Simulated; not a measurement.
# Zone-centre vibrations of Ca₂Sn

Ca₂Sn (space group Fm3̄m, No. 225); a = 7.470 Å. The modes were computed with PBEsol by linear response on a 2 × 2 × 2 mesh of wavevectors, at the computed lattice constants. Each line is drawn with a width of 10 cm⁻¹, chosen for the plot; the lines are those of transverse modes, and the longitudinal ones of polar modes lie higher.

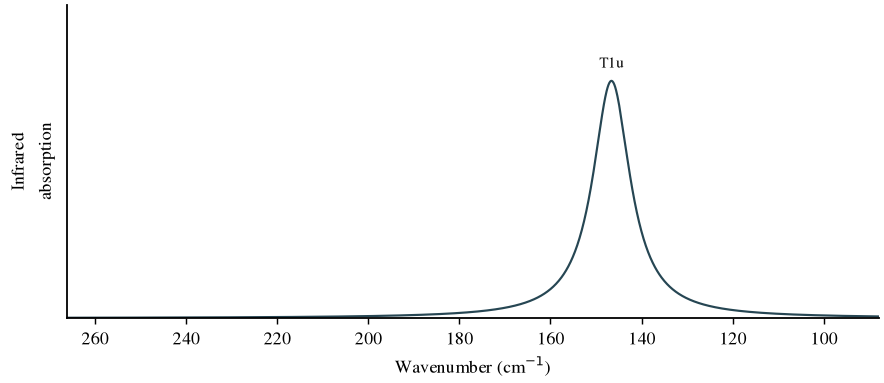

The primitive cell has three atoms, so there are 6 optical modes at the zone centre; they fall on two frequencies. Only the T1u mode at 146.6 cm⁻¹ shows in the infrared spectrum.

The structure is taken as given: this run doesn't tell whether it is the form that the compound takes at room conditions.

Measured cost: 72 s on 4 threads of Arm Neoverse V2, shared host (DFPT phonons, PBEsol, Ca2Sn, 3 atoms, k-mesh 8×8×8, cutoff 420 eV, q-mesh 2×2×2).
